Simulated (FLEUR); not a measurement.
## Energy of Au along an even scaling of the cell

System: Au (Fm-3m, 1 atom in the cell).
Method: Kohn-Sham DFT of a periodic cell, PW91, all-electron, no spin polarisation (FLEUR MaX-R8.1 (later development tree)).

The 5 runs differ only in the geometry, by an even scaling of the cell at fixed fractional positions. The structure derives from an entry of the Crystallography Open Database.

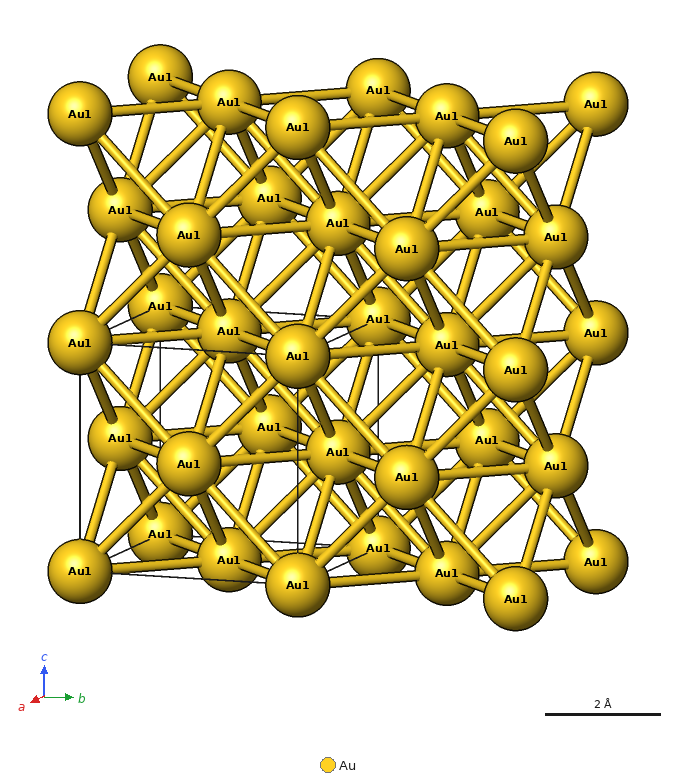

Figure 1. The structure of run 3 (ball-and-stick view of the cell 4 times as large as that of the calculation, set on its symmetry axes, repeated 1 × 2 × 2, seen slightly off an axis; atoms are numbered from 1 in the order of the input).

**Input of run 3**
```
<?xml version="1.0" encoding="UTF-8" standalone="no"?>
<fleurInput fleurInputVersion="0.39">
   <comment>
      Au                                                                                                  
   </comment>
   <calculationSetup>
      <cutoffs Kmax="4.1" Gmax="12.7" GmaxXC="12.7" numbands="0"/>
      <scfLoop itmax="60" minDistance="0.00001" maxIterBroyd="15" imix="Anderson" alpha="0.05" precondParam="0.0" spinf="2.0" sdNocoIR="T"/>
      <coreElectrons ctail="T" frcor="F" kcrel="0" coretail_lmax="0"/>
      <xcFunctional name="pw91" relativisticCorrections="F"/>
      <magnetism jspins="1"/>
      <soc l_soc="F" theta="0.0" phi="0.0" spav="F"/>
      <expertModes spex="0" secvar="F"/>
      <geometryOptimization l_f="F" forcealpha="1.0" forcemix="BFGS" epsdisp="0.00001" epsforce="0.00001"/>
      <ldaU l_linMix="F" mixParam="0.05" spinf="1.0"/>
   </calculationSetup>
   <cell>
      <bzIntegration valenceElectrons="19.0" mode="hist" fermiSmearingEnergy="0.00183747">
         <kPointListSelection listName="default-1"/>
         <!-- k-points included here -->
         <xi:include xmlns:xi="http://www.w3.org/2001/XInclude" href="kpts.xml"> </xi:include>
      </bzIntegration>
      <!-- symmetry operations included here -->
      <xi:include xmlns:xi="http://www.w3.org/2001/XInclude" href="sym.xml"> </xi:include>
      <bulkLattice scale="1.0000000000">
         <bravaisMatrix>
            <row-1>    0.0000000000000000     3.8455926635609998     3.8455926635609998</row-1>
            <row-2>    3.8455926635609998     0.0000000000000000     3.8455926635609998</row-2>
            <row-3>    3.8455926635609998     3.8455926635609998     0.0000000000000000</row-3>
         </bravaisMatrix>
      </bulkLattice>
   </cell>
   <atomSpecies>
      <species name="Gold (Au)" element="Au" atomicNumber="79">
         <mtSphere radius="2.47" gridPoints="833" logIncrement="0.016"/>
         <atomicCutoffs lmax="10" lnonsphr="8"/>
         <electronConfig flipSpins="F">
            <coreConfig>(1s1/2) (2s1/2) (2p1/2) (2p3/2) (3s1/2) (3p1/2) (3p3/2) (4s1/2) (3d3/2) (3d5/2) (4p1/2) (4p3/2) (4d3/2) (4d5/2) (4f5/2) (4f7/2)</coreConfig>
            <valenceConfig>(5s1/2) (5p1/2) (5p3/2) (6s1/2) (5d3/2) (5d5/2)</valenceConfig>
            <stateOccupation state="(6s1/2)" spinUp="0.500000" spinDown="0.500000"/>
         </electronConfig>
         <energyParameters s="6" p="6" d="5" f="5"/>
         <lo type="SCLO" l="0" n="5" eDeriv="0"/>
         <lo type="SCLO" l="1" n="5" eDeriv="0"/>
         <lo type="SCLO" l="1" n="5" eDeriv="1"/>
         <lo type="SCLO" l="2" n="5" eDeriv="2"/>
         <lo type="SCLO" l="3" n="5" eDeriv="2"/>
      </species>
   </atomSpecies>
   <atomGroups>
      <atomGroup species="Gold (Au)">
         <relPos label="                   1">.0000000000 .0000000000 .0000000000</relPos>
         <force calculate="T" relaxXYZ="TTT"/>
      </atomGroup>
   </atomGroups>
   <output dos="F" band="F" slice="F">
      <checks vchk="F" cdinf="F"/>
      <bandDOS minEnergy="-.5*Htr" maxEnergy="0.5*Htr" sigma="0.015" storeEVData="T"/>
      <vacuumDOS vacdos="F" integ="F" star="F" nstars="0" locx1="0.0" locy1="0.0" locx2="0.0" locy2="0.0" nstm="0" tworkf="0.0"/>
      <unfoldingBand unfoldBand="F" supercellX="1" supercellY="1" supercellZ="1"/>
      <plotting iplot="0" polar="F">
         <plot TwoD="T" vec1="  1.0  0.0  0.0" vec2="  0.0  1.0  0.0" vec3="  0.0  0.0  1.0" zero="  0.0  0.0  0.0" file="plot"/>
      </plotting>
      <chargeDensitySlicing numkpt="0" minEigenval="0.0" maxEigenval="0.0" nnne="0" pallst="F"/>
      <specialOutput eonly="F"/>
      <moessbauerParams electricFieldGradient="T" isomerShift="T" coreHyperfine="T" valenceHyperfine="T"/>
      <magneticCircularDichroism mcd="F" energyLo="-10.0" energyUp="0.0"/>
   </output>
  <!-- We include the file relax.xml here to enable relaxations (see documentation) -->
  <xi:include xmlns:xi="http://www.w3.org/2001/XInclude" href="relax.xml"> <xi:fallback/> </xi:include>
</fleurInput>
```

Command:
```bash
inpgen -f crystal.txt -profile fastHighL; fleur_MPI
```

Lattice vectors (Å) and fractional positions of run 3:
```
   0.000000    2.035000    2.035000
   2.035000    0.000000    2.035000
   2.035000    2.035000    0.000000
Au  0.000000  0.000000  0.000000
```

Run 2 has the same physical settings and fractional positions; its lattice vectors (Å) are:
```
   0.000000    2.007497    2.007497
   2.007497    0.000000    2.007497
   2.007497    2.007497    0.000000
```

**Results, with one run withheld**

| run | volume per atom (Å³) | free energy per atom, from the lowest run given (meV) |
| --- | --- | --- |
| 1 | 15.843 | 150.58 |
| 2 | 16.181 | ? |
| 3 | 16.855 | 36.26 |
| 4 | 17.529 | 5.00 |
| 5 | 17.866 | 0.00 |

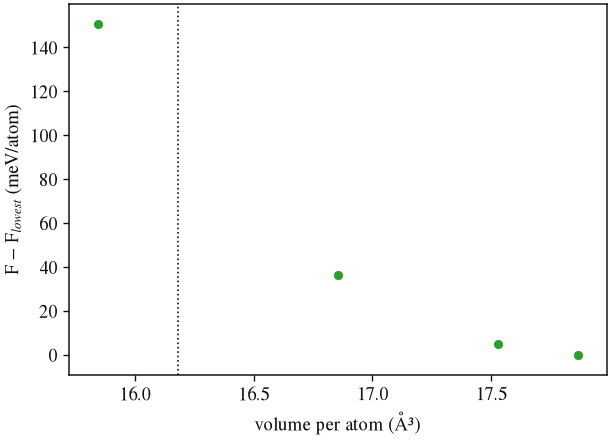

Figure 2. Free energy per atom of the runs given; the dotted line marks run 2.

Fit the runs given and predict run 2.

A quadratic polynomial in V^(−2/3) (the Birch–Murnaghan form), fitted to the 4 runs given, misses them by at most 0.16 meV per atom. With x = V^(−2/3) − 0.15129 Å⁻², it reads F = 27.268 + 10176 x + 9.4719e+05 x² (meV per atom). At run 2 it gives 102.29 meV per atom, and the run itself gives 101.81. The fit has no minimum inside this range.

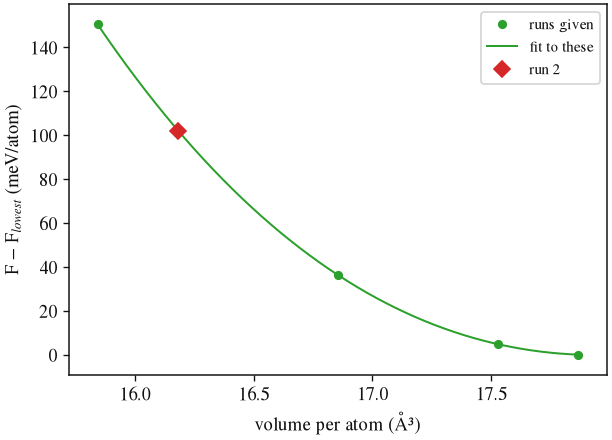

Figure 3. The fit and the withheld run.

**Output (run 2)**
```
Welcome to FLEUR        (www.flapw.de)
      MaX-Release 8.1          (www.max-centre.eu)

 ========== k-point set info ==========
 Selected k-point list: default-1
 k-point list type: mesh
 11 x 11 x 11
 Number of k points: 56

 ------------Calculation Setup---------------------------
 Number of MPI-tasks      :            1
 Number of PE/node        :            1
 Number of OMP-threads    :            1
 Most efficient MPI parallelization for:
           1           2           4           7           8          14          28          56
 Additional eigenvalue parallelization possible
 Number of basis functions:          173
 Approximate size of matrices (H+S) per k-point:         0.000 GB
 --------------------------------------------------------

 Iteration:     1   Distance:      15.72914646 me/bohr^3

 Iteration:     2   Distance:      14.17358128 me/bohr^3

 Iteration:     3   Distance:       6.32387923 me/bohr^3

 Iteration:     4   Distance:       2.01022390 me/bohr^3

 Iteration:     5   Distance:       1.73489614 me/bohr^3

 Iteration:     6   Distance:       0.14902624 me/bohr^3

 Iteration:     7   Distance:       0.01903403 me/bohr^3

 Iteration:     8   Distance:       0.01514484 me/bohr^3

 Iteration:     9   Distance:       0.00128686 me/bohr^3

 Iteration:    10   Distance:       0.00120368 me/bohr^3

 Iteration:    11   Distance:       0.00008306 me/bohr^3

 Iteration:    12   Distance:       0.00001833 me/bohr^3

 Iteration:    13   Distance:       0.00000116 me/bohr^3

 ********************************************************************
 Run finished successfully
 Stop message:
   all done
 ********************************************************************
```

Notes: Spin–orbit coupling is left out, which matters for Au.

Cost: 5 timed runs behind this (PW91 equation of state) took 11 to 12 s of wall time each (median 11 s), on one thread of Arm Neoverse V1. The hosts were shared with other jobs, which can slow a run.
